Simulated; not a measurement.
**GaN (F-43m): In_Ga, q = +1**

How does the lattice of GaN (F-43m) respond to In_Ga at charge +1, and which states lie at the filling edge? The model is a cell of 54 host atoms with 1 Ga taken out and 1 In put in.

Program: an electronic-structure code. Level of theory: plane-wave PAW DFT, r2SCAN; relaxation and single points of a defect supercell at fixed charge in a uniform background. Results are calculated unless marked as measured.

### Step 1. The starting structure

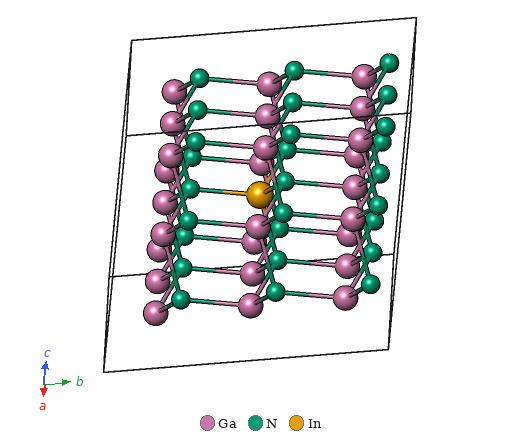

The starting structure, seen slightly off an axis (gallium pink, nitrogen teal, indium orange).

The cell holds 54 atoms: 26 Ga, 27 N and 1 In. Cell: a = 9.542 Å, b = 9.542 Å, c = 9.542 Å, α = 60.0°, β = 60.0°, γ = 60.0°. It derives from GaN (space group F-43m). Nearest the centre at fractional (0.333, 0.667, 0.667): In35 at 0.00 Å, N30 at 1.95 Å, N18 at 1.95 Å, N34 at 1.95 Å, N36 at 1.95 Å, Ga33 at 3.18 Å, Ga17 at 3.18 Å, Ga29 at 3.18 Å. The cell carries charge +1.

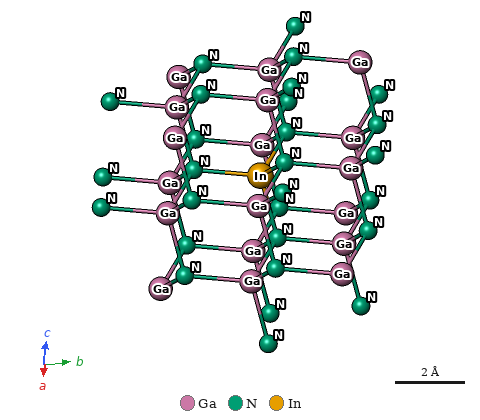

The atoms within 5 Å of the centre.

Coordinates:

```xyz
54
Lattice="0.0000 6.7473 6.7473 6.7473 0.0000 6.7473 6.7473 6.7473 0.0000" Properties=species:S:1:pos:R:3 pbc="T T T"
Ga    0.0000    0.0000    0.0000
N     1.1245    1.1245    1.1245
Ga    2.2491    2.2491    0.0000
N     3.3736    3.3736    1.1245
Ga    4.4982    4.4982    0.0000
N     5.6227    5.6227    1.1245
Ga    2.2491    0.0000    2.2491
N     3.3736    1.1245    3.3736
Ga    4.4982    2.2491    2.2491
N     5.6227    3.3736    3.3736
Ga    6.7473    4.4982    2.2491
N     7.8718    5.6227    3.3736
Ga    4.4982    0.0000    4.4982
N     5.6227    1.1245    5.6227
Ga    6.7473    2.2491    4.4982
N     7.8718    3.3736    5.6227
Ga    8.9964    4.4982    4.4982
N    10.1209    5.6227    5.6227
Ga    0.0000    2.2491    2.2491
N     1.1245    3.3736    3.3736
Ga    2.2491    4.4982    2.2491
N     3.3736    5.6227    3.3736
Ga    4.4982    6.7473    2.2491
N     5.6227    7.8718    3.3736
Ga    2.2491    2.2491    4.4982
N     3.3736    3.3736    5.6227
Ga    4.4982    4.4982    4.4982
N     5.6227    5.6227    5.6227
Ga    6.7473    6.7473    4.4982
N     7.8718    7.8718    5.6227
Ga    4.4982    2.2491    6.7473
N     5.6227    3.3736    7.8718
Ga    6.7473    4.4982    6.7473
N     7.8718    5.6227    7.8718
In    8.9964    6.7473    6.7473
N    10.1209    7.8718    7.8718
Ga    0.0000    4.4982    4.4982
N     1.1245    5.6227    5.6227
Ga    2.2491    6.7473    4.4982
N     3.3736    7.8718    5.6227
Ga    4.4982    8.9964    4.4982
N     5.6227   10.1209    5.6227
Ga    2.2491    4.4982    6.7473
N     3.3736    5.6227    7.8718
Ga    4.4982    6.7473    6.7473
N     5.6227    7.8718    7.8718
Ga    6.7473    8.9964    6.7473
N     7.8718   10.1209    7.8718
Ga    4.4982    4.4982    8.9964
N     5.6227    5.6227   10.1209
Ga    6.7473    6.7473    8.9964
N     7.8718    7.8718   10.1209
Ga    8.9964    8.9964    8.9964
N    10.1209   10.1209   10.1209
```

Screening for the image-charge correction: ε∞ = 6.00, ε0 = 10.56, computed on the host (DFPT, PBEsol, on the r2SCAN cell), and a cell off the functional's own equilibrium shifts the ionic part.

The cell's shortest repeat is 9.5 Å.

The run is spin-polarised, with the moment locked to 1 μB.

### Step 2. Relaxing the atoms, r2SCAN

Each atom starts 0.05 Å or so off its site in a random direction: a symmetric start keeps its symmetry, and would miss off-centre moves and Jahn–Teller distortions. Forces are taken on a 2×2×2 shifted mesh. The cell holds 1 electron fewer than the neutral one, with a uniform background that keeps it neutral on the whole. The electron count is odd, so at least one spin is unpaired; this run locks the moment at 1 μB.

Input file qp1_M1.relax/input.yaml:

```yaml
crystal:
  lattice:
    - [0.0, 6.74729083, 6.74729083]
    - [6.74729083, 0.0, 6.74729083]
    - [6.74729083, 6.74729083, 0.0]
  atoms:
    - { symbol: Ga, position: [0.0, 0.0, 0.0] }
    - { symbol: "N", position: [0.08333333, 0.08333333, 0.08333333] }
    - { symbol: Ga, position: [0.0, 0.0, 0.33333333] }
    - { symbol: "N", position: [0.08333333, 0.08333333, 0.41666667] }
    - { symbol: Ga, position: [0.0, 0.0, 0.66666667] }
    - { symbol: "N", position: [0.08333333, 0.08333333, 0.75] }
    - { symbol: Ga, position: [0.0, 0.33333333, 0.0] }
    - { symbol: "N", position: [0.08333333, 0.41666667, 0.08333333] }
    - { symbol: Ga, position: [0.0, 0.33333333, 0.33333333] }
    - { symbol: "N", position: [0.08333333, 0.41666667, 0.41666667] }
    - { symbol: Ga, position: [0.0, 0.33333333, 0.66666667] }
    - { symbol: "N", position: [0.08333333, 0.41666667, 0.75] }
    - { symbol: Ga, position: [0.0, 0.66666667, 0.0] }
    - { symbol: "N", position: [0.08333333, 0.75, 0.08333333] }
    - { symbol: Ga, position: [0.0, 0.66666667, 0.33333333] }
    - { symbol: "N", position: [0.08333333, 0.75, 0.41666667] }
    - { symbol: Ga, position: [0.0, 0.66666667, 0.66666667] }
    - { symbol: "N", position: [0.08333333, 0.75, 0.75] }
    - { symbol: Ga, position: [0.33333333, 0.0, 0.0] }
    - { symbol: "N", position: [0.41666667, 0.08333333, 0.08333333] }
    - { symbol: Ga, position: [0.33333333, 0.0, 0.33333333] }
    - { symbol: "N", position: [0.41666667, 0.08333333, 0.41666667] }
    - { symbol: Ga, position: [0.33333333, 0.0, 0.66666667] }
    - { symbol: "N", position: [0.41666667, 0.08333333, 0.75] }
    - { symbol: Ga, position: [0.33333333, 0.33333333, 0.0] }
    - { symbol: "N", position: [0.41666667, 0.41666667, 0.08333333] }
    - { symbol: Ga, position: [0.33333333, 0.33333333, 0.33333333] }
    - { symbol: "N", position: [0.41666667, 0.41666667, 0.41666667] }
    - { symbol: Ga, position: [0.33333333, 0.33333333, 0.66666667] }
    - { symbol: "N", position: [0.41666667, 0.41666667, 0.75] }
    - { symbol: Ga, position: [0.33333333, 0.66666667, 0.0] }
    - { symbol: "N", position: [0.41666667, 0.75, 0.08333333] }
    - { symbol: Ga, position: [0.33333333, 0.66666667, 0.33333333] }
    - { symbol: "N", position: [0.41666667, 0.75, 0.41666667] }
    - { symbol: In, position: [0.33333333, 0.66666667, 0.66666667] }
    - { symbol: "N", position: [0.41666667, 0.75, 0.75] }
    - { symbol: Ga, position: [0.66666667, 0.0, 0.0] }
    - { symbol: "N", position: [0.75, 0.08333333, 0.08333333] }
    - { symbol: Ga, position: [0.66666667, 0.0, 0.33333333] }
    - { symbol: "N", position: [0.75, 0.08333333, 0.41666667] }
    - { symbol: Ga, position: [0.66666667, 0.0, 0.66666667] }
    - { symbol: "N", position: [0.75, 0.08333333, 0.75] }
    - { symbol: Ga, position: [0.66666667, 0.33333333, 0.0] }
    - { symbol: "N", position: [0.75, 0.41666667, 0.08333333] }
    - { symbol: Ga, position: [0.66666667, 0.33333333, 0.33333333] }
    - { symbol: "N", position: [0.75, 0.41666667, 0.41666667] }
    - { symbol: Ga, position: [0.66666667, 0.33333333, 0.66666667] }
    - { symbol: "N", position: [0.75, 0.41666667, 0.75] }
    - { symbol: Ga, position: [0.66666667, 0.66666667, 0.0] }
    - { symbol: "N", position: [0.75, 0.75, 0.08333333] }
    - { symbol: Ga, position: [0.66666667, 0.66666667, 0.33333333] }
    - { symbol: "N", position: [0.75, 0.75, 0.41666667] }
    - { symbol: Ga, position: [0.66666667, 0.66666667, 0.66666667] }
    - { symbol: "N", position: [0.75, 0.75, 0.75] }
  host:
    repeats: [3, 3, 3]
    atoms:
      - { symbol: Ga, position: [0.0, 0.0, 0.0] }
      - { symbol: "N", position: [0.25, 0.25, 0.25] }
total_charge: 1
basis:
  ecutwfc: 500
  xc_grid: 2
hamiltonian:
  xc: r2scan
  pseudopotentials: { kind: paw, paw: { folder: soft_1 } }
kpoints:
  mp_grid: { grid: [2, 2, 2], shift: [0.5, 0.5, 0.5] }
magnetization:
  spin_polarized: true
  initial_magnetization: 1
  spin_locking: { lock_magnetization: hard }
scf:
  occupations: { method: fixed }
  max_iter: 100
output:
  forces: true
  charged_corrections:
    epsilon: 6.0
    static_epsilon: 10.56
    defect_position: [0.333333, 0.666667, 0.666667]
relax:
  f_tol: 0.02
  max_steps: 80
  random_displacement: { amplitude: 0.05, seed: 855 }
checkpoint:
  write: "../qp1_M1.relax.run"
  compress: false
  write_wavefunctions: true
  write_every: 100000
```

Command:

```sh
$ dft run input.yaml --threads 4 --pin off --max-ram 7536MiB --backend cpu --events-out ev --progress --plain --runs-dir out
```

Numbers of over 12 decimals in the logs are rounded to 6 here.

The program printed:

```text
[... repeated set-up lines and file paths are left out, and long positions are rounded to six places ...]
Warning: This run holds its total moment fixed (magnetization.spin_locking.lock_magnetization: hard) and mixes its density by anderson or broyden (scf.mixing.algorithm, typed or taken by auto). [...]
Engine: dft, aarch64-unknown-linux-gnu
Pseudopotentials: kind: paw
Pseudopotential: Ga, paw, valence charge 13, recommended cutoff 500 eV (meta_gga), soft_1/Ga.paw
Pseudopotential: N, paw, valence charge 5, recommended cutoff 500 eV (meta_gga), soft_1/N.paw
Pseudopotential: In, paw, valence charge 13, recommended cutoff 500 eV (meta_gga), soft_1/In.paw
Functional definition: r2SCAN
  parameter k0 = 0.174
  parameter k1 = 0.065
  parameter a1 = 4.9479
  exchange = r2scan_x(k0 = k0, k1 = k1, a1 = a1)
  correlation = r2scan_c
Crystal: 54 atoms, lattice volume = 614.353 Å³
Basis set: ecut = 500 eV, 15593 PW (Γ), exchange–correlation on 144×144×144 points (8 copies of the dense FFT grid, shifted against one another)
Bands: 297, of which v1, the nominal top of the filled ones, is band 243 counted from 1 (242 counted from 0)
Symmetry: 1 space group operations
k-points: 4 of 8 (time reversal used)
Non-local potential: Ga, projectors of the file, l = 0: 2, l = 1: 2, l = 2: 3, l = 3: 1
Non-local potential: N, projectors of the file, l = 0: 2, l = 1: 2, l = 2: 1
Non-local potential: In, projectors of the file, l = 0: 2, l = 1: 2, l = 2: 2, l = 3: 1
PAW form: soft (Blöchl's): semilocal exchange-correlation on the pseudo side does not see the compensation charge
PAW frozen core: Ga, regenerated for the run's functional (the file was generated under x = pbe(κ = 0.804, μ = 0.219515), c = pbe(β = 0.066725))
PAW frozen core: N, regenerated for the run's functional (the file was generated under x = pbe(κ = 0.804, μ = 0.219515), c = pbe(β = 0.066725))
PAW frozen core: In, regenerated for the run's functional (the file was generated under x = pbe(κ = 0.804, μ = 0.219515), c = pbe(β = 0.066725))
PAW one-centre angular grid: Ga, 590 points (default); XC on 160 Gauss nodes
PAW one-centre angular grid: N, 302 points (default); XC on 160 Gauss nodes
PAW one-centre angular grid: In, 590 points (default); XC on 160 Gauss nodes
Initial density: superposition of atomic densities (chi_scale 0.1, normalization cell, long waves kept (reshape's long-wave potential 0.05 eV rms))
Starting moments: Σ|m| = 1 μB on 54 of 54 sites
Initial wavefunctions: pseudopotential atomic-orbital guess
Functional: x = r2scan, c = r2scan; τ floored in thin density (d = 2e-4 eV/Å³)
SCF iter   1: F=—  HF=-114603.926834 eV  |F-HF|=—  |Δ(HF+E_count)|=         —  Δρ=6.05e-2 (↑6.00e-2 ↓6.05e-2)  dr2=6.92e1  dr2_τ=1.93e0  dr2_m=2.74e-2  M=1.000 μB ∫|m|=1.030 μB  β_m=1.20  ethr=3.10e-3  ⟨swp⟩=4.2  Hψ=6459  notcnv=0  defer=401
preconditioner: auto → Resta (q_TF=auto, 2.623 Å⁻¹)  ε∞=4.4  [insulator: Δε(μ)=0.063 eV  Ē_g=17.996 eV  n_scr=168 (ndim 8)  ℏωp=33.0 eV  f_vac=0.000  ε∞_Penn≈4.4]
spin=Collinear: Resta preconditioning applied to the charge; magnetization (m = ρ↑ − ρ↓) channel mixes plain (no charge-response kernel on spin).
SCF iter   2: F=—  HF=-114591.707418 eV  |F-HF|=—  |Δ(HF+E_count)|=    1.22e1  Δρ=3.85e-2 (↑3.85e-2 ↓3.79e-2)  dr2=2.49e1  dr2_τ=9.82e-2  dr2_m=1.78e-3  M=1.000 μB ∫|m|=1.214 μB  β_m=1.20  ethr=3.10e-3  ⟨swp⟩=2.0  Hψ=4544  notcnv=0  defer=405  κ⁻¹=1.0e0(r=1)
SCF iter   3: F=—  HF=-114589.285189 eV  |F-HF|=—  |Δ(HF+E_count)|=    2.42e0  Δρ=1.72e-2 (↑1.66e-2 ↓1.72e-2)  dr2=3.89e0  dr2_τ=2.26e-2  dr2_m=1.43e-3  M=1.000 μB ∫|m|=1.282 μB  β_m=1.20  ethr=3.10e-3  ⟨swp⟩=2.0  Hψ=3928  notcnv=0  defer=405  κ⁻¹=7.5e-2(r=2)
SCF iter   4: F=—  HF=-114589.131066 eV  |F-HF|=—  |Δ(HF+E_count)|=   1.54e-1  Δρ=9.27e-3 (↑9.27e-3 ↓9.07e-3)  dr2=1.19e0  dr2_τ=1.14e-2  dr2_m=3.78e-4  M=1.000 μB ∫|m|=1.246 μB  β_m=1.20  ethr=8.02e-4  ⟨swp⟩=2.0  Hψ=2609  notcnv=0  defer=419  κ⁻¹=1.0e-2(r=3)
SCF iter   5: F=—  HF=-114589.053181 eV  |F-HF|=—  |Δ(HF+E_count)|=   7.79e-2  Δρ=2.61e-3 (↑2.61e-3 ↓2.31e-3)  dr2=7.11e-2  dr2_τ=5.47e-4  dr2_m=4.07e-4  M=1.000 μB ∫|m|=1.230 μB  β_m=1.20  ethr=2.45e-4  ⟨swp⟩=3.0  Hψ=3928  notcnv=0  defer=419  κ⁻¹=3.3e-4(r=4)
SCF iter   6: F=—  HF=-114589.091900 eV  |F-HF|=—  |Δ(HF+E_count)|=   3.87e-2  Δρ=1.84e-3 (↑1.51e-3 ↓1.84e-3)  dr2=3.00e-2  dr2_τ=1.63e-4  dr2_m=2.76e-4  M=1.000 μB ∫|m|=1.248 μB  β_m=1.20  ethr=1.47e-5  ⟨swp⟩=3.0  Hψ=3922  notcnv=0  defer=420  κ⁻¹=2.3e-4(r=5)
SCF iter   7: F=—  HF=-114589.108816 eV  |F-HF|=—  |Δ(HF+E_count)|=   1.69e-2  Δρ=9.20e-4 (↑9.20e-4 ↓8.34e-4)  dr2=9.08e-3  dr2_τ=5.60e-5  dr2_m=2.91e-5  M=1.000 μB ∫|m|=1.251 μB  β_m=1.20  ethr=6.18e-6  ⟨swp⟩=3.0  Hψ=3892  notcnv=0  defer=420  κ⁻¹=1.1e-4(r=6)
SCF iter   8: F=—  HF=-114589.111361 eV  |F-HF|=—  |Δ(HF+E_count)|=   2.54e-3  Δρ=1.87e-4 (↑1.53e-4 ↓1.87e-4)  dr2=3.51e-4  dr2_τ=9.19e-6  dr2_m=2.28e-5  M=1.000 μB ∫|m|=1.244 μB  β_m=1.20  ethr=1.87e-6  ⟨swp⟩=2.5  Hψ=4239  notcnv=0  defer=420  κ⁻¹=1.1e-5(r=7)
SCF iter   9: F=—  HF=-114589.111548 eV  |F-HF|=—  |Δ(HF+E_count)|=   1.87e-4  Δρ=1.19e-4 (↑1.15e-4 ↓1.19e-4)  dr2=1.08e-4  dr2_τ=1.55e-6  dr2_m=3.52e-7  M=1.000 μB ∫|m|=1.247 μB  β_m=1.20  ethr=7.23e-8  ⟨swp⟩=2.0  Hψ=3730  notcnv=0  defer=420  κ⁻¹=2.0e-6(r=8)
[...]
relax step   6: F+E_penalty+E_count = -114591.57221168 eV  Δ(F+E_penalty+E_count) = -6.650e-5 eV  max|allowed force component| = 4.114e-3 eV/Å  Δτ_max = 0.0009 Å  (7 SCF iters, accepted)
[...]
relax step   7: F+E_penalty+E_count = -114591.57221541 eV  Δ(F+E_penalty+E_count) = -3.737e-6 eV  max|allowed force component| = 7.916e-4 eV/Å  Δτ_max = 0.0002 Å  (4 SCF iters, accepted)
NSCF: frozen V_eff on 4 k-points
the band table was solved once a step of the walk had ended and its energy, with any forces and stress, was formed, with the checks that follow a solve (9332 applications of the Hamiltonian). They found nothing against the state; [...]
iter 1 solved again at ethr=7.51e-12 eV; its pass at ethr=3.10e-3 eV (dr2=3.64e-8 eV) is discarded
SCF iter   1: F=—  HF=-114591.572215 eV  |F-HF|=—  |Δ(HF+E_count)|=         —  Δρ=1.35e-6 (↑1.35e-6 ↓1.34e-6)  dr2=3.64e-8  dr2_τ=2.32e-10  dr2_m=5.13e-11  M=1.000 μB ∫|m|=1.246 μB  β_m=1.20  ethr=7.51e-12  ⟨swp⟩=1.0  Hψ=6608  notcnv=0
SCF iter   2: F=-114591.572215 eV  HF=-114591.572215 eV  |F-HF|=5.88e-9  |Δ(HF+E_count)|=   7.99e-9  Δρ=1.01e-6 (↑9.89e-7 ↓1.01e-6)  dr2=2.03e-8  dr2_τ=8.93e-11  dr2_m=1.21e-11  M=1.000 μB ∫|m|=1.246 μB  ethr=7.51e-12  ⟨swp⟩=2.0  Hψ=4348  notcnv=0
SCF 8 converged in 2 iterations: F = -114591.572215 eV  dr2 = 2.03e-8
NSCF: frozen V_eff on 4 k-points
the band table was solved once a step of the walk had ended and its energy, with any forces and stress, was formed, with the checks that follow a solve (7155 applications of the Hamiltonian). They found nothing against the state; [...]
SCF converged after 2 iterations
Stability not checked: this state was not tested for a lower state beside it, because the mixer in use, unlike msr1, does not test its closes by its own steps (another_mixer; see scf.mixing.algorithm and scf.lower_state_search)
Magnetization: 1.0000 μB (243.0000 up, 242.0000 down)
Absolute magnetization: 1.2474 μB (∫|ρ↑−ρ↓|, with the PAW one-centre terms)
Spin contamination: 0.0013 ħ² per cell (⟨S²⟩ above its minimum at these occupations)
Per-site moments (μB) at R_I (Å): [(0.000787557, 0.802331), (0.026606, 0.802331), (0.000783908, 0.802716), [... 51 left out ...]
Free energy (F): -114591.572215 eV
Harris-Foulkes:  -114591.572215 eV  (|F-HF|=5.88e-9)
Internal energy: -114591.572215 eV  (E = F + TS)
E sigma→0 (E₀):  -114591.572215 eV
Fermi energy:    9.587331 (↑ 9.502913, ↓ 9.587331) eV
--- Per-component energies (eV) ---
  E_band       = -332.628377
  E_kinetic    = 6594.884161
  E_local      = -37735.733779  (includes V_loc(G=0)·N_el)
  E_nonlocal   = -1015.334828
  E_hartree    = 23743.042183
  E_xc         = -3194.524967
  E_vxc        = -3806.744200  (∫ρ·V_xc dr)
  E_paw        = -60043.197855  (= ΣΔE_a)
  E_vpaw       = -12064.834705  (= ΣTr[D̂ρ^β])
  E_aug_tail   = 0.000368  (compensation charges beyond the density's cutoff)
  E_vtau       = 209.050776  (kinetic-family band-sum trace: ∫τ·v_τ [+ j·A + Jᵃ·Aᵃ] dr)
  E_ewald      = -42923.895100
  E_core_change = -16.812399  (= ΣΔE_core)
  E_smearing   = -0.000000  (= −TS)
  E_closure    = -0.000000  (closes the sum)
  E_deformation_potential = 18.272438  (in the stress; not in F)
  Σ components = -114591.572215   (vs F -114591.572215, Δ=0.00e0)
--- Forces (eV/Å), atoms counted from 1 ---
  atom   1  Ga    -0.00021423     0.00038490    -0.00000134
  atom   2  N      0.00029760    -0.00035441     0.00006484
  [... 14 atoms left out ...]
  atom  17  Ga    -0.00007837     0.00016519     0.00016040
  atom  18  N      0.00019619    -0.00069733    -0.00069339
  [... 6 atoms left out ...]
  atom  25  Ga    -0.00023195     0.00022995    -0.00016090
  [... 3 atoms left out ...]
  atom  29  Ga    -0.00010148    -0.00026791     0.00010316
  atom  30  N     -0.00011944     0.00012285    -0.00021523
  [... 2 atoms left out ...]
  atom  33  Ga     0.00011639     0.00025877    -0.00014634
  atom  34  N     -0.00019545    -0.00042526     0.00017873
  atom  35  In    -0.00008490     0.00083765     0.00057563
  atom  36  N     -0.00009024    -0.00002261    -0.00012670
  [... 10 atoms left out ...]
  atom  47  Ga    -0.00031578     0.00031170     0.00017494
  [... 7 atoms left out ...]
  max |Σ_I F_I| component: 4.89e-3 eV/Å
--- Charged-cell corrections in eV (Makov–Payne, q = +1.000 e, ε = 10.560) ---
  F (periodic)     = -114591.572215  (uncorrected; the corrections below are reported, never added to it)
  E_corr1          = +0.231646  (monopole, q²α_M/2εL)
  F Makov-Payne    = -114591.340569  (F + E_corr1; no measured alignment; for a localised charge, not one spread in a band: unchecked)
  no potential alignment in this run, which stands beside a crystal: run the host's input off dft write-host-input, and read the two finished runs by dft place-levels (neither reads a slab, a wire or a sheet, whose cell leaves a vacuum)
--- Band table (eV; the first three rows and the last of 8) ---
  k-point 0 ↑: bands = ["-7.1505", "-6.6849", "-6.5262", "-6.5219", [... 289 left out ...] "18.8758", "19.1303", "19.2842", "20.2429"]
  k-point 1 ↑: bands = ["-6.9672", "-6.8087", "-6.6578", "-6.5841", [... 289 left out ...] "18.6499", "18.8741", "19.3603", "19.5768"]
  [... further k-points left out ...]
--- Relaxed structure (7 steps of the walk, 7 accepted, 0 SCFs on fresh bases) ---
  F+E_penalty+E_count = -114591.57221541 eV   max|allowed force component| = 7.916e-4 eV/Å
  atoms:
    - { symbol: Ga, position: [-0.000152, 0.000622, -0.000285] }
    - { symbol: N, position: [0.083156, 0.083806, 0.082874] }
    [... 14 atoms left out ...]
    - { symbol: Ga, position: [-0.003293, 0.667192, 0.666309] }
    - { symbol: N, position: [0.063478, 0.756947, 0.755973] }
    [... 6 atoms left out ...]
    - { symbol: Ga, position: [0.333196, 0.330980, 0.002755] }
    [... 3 atoms left out ...]
    - { symbol: Ga, position: [0.333228, 0.330797, 0.666307] }
    - { symbol: N, position: [0.422526, 0.398086, 0.755902] }
    [... 2 atoms left out ...]
    - { symbol: Ga, position: [0.333228, 0.667190, 0.329879] }
    - { symbol: N, position: [0.422546, 0.756895, 0.397043] }
    - { symbol: In, position: [0.333122, 0.667281, 0.666341] }
    - { symbol: N, position: [0.422424, 0.756709, 0.755745] }
    [... 10 atoms left out ...]
    - { symbol: Ga, position: [0.669608, 0.331139, 0.666217] }
    [... 7 atoms left out ...]
```

It took 16 min on 4 threads of Arm Neoverse V1, shared host; peak memory 6.1 GiB.

(Continued in part 2 of 2.)

[Logs are printed without paths, hosts, clocks, repeated set-up lines and the standing remarks that a program may print on its own settings, such as how far it seeks lower states.]

[Hosts, paths, dates, database ids (printed as entryN), source tags and the programs' standing remarks are cut or masked in the printed files.]

[A defect's name tells the site on which it was built; relaxed atoms can leave that site.]

[For some hosts the program warned that the k-mesh of the response run may be too coarse for force constants and the static dielectric constant; such warnings are not shown here.]
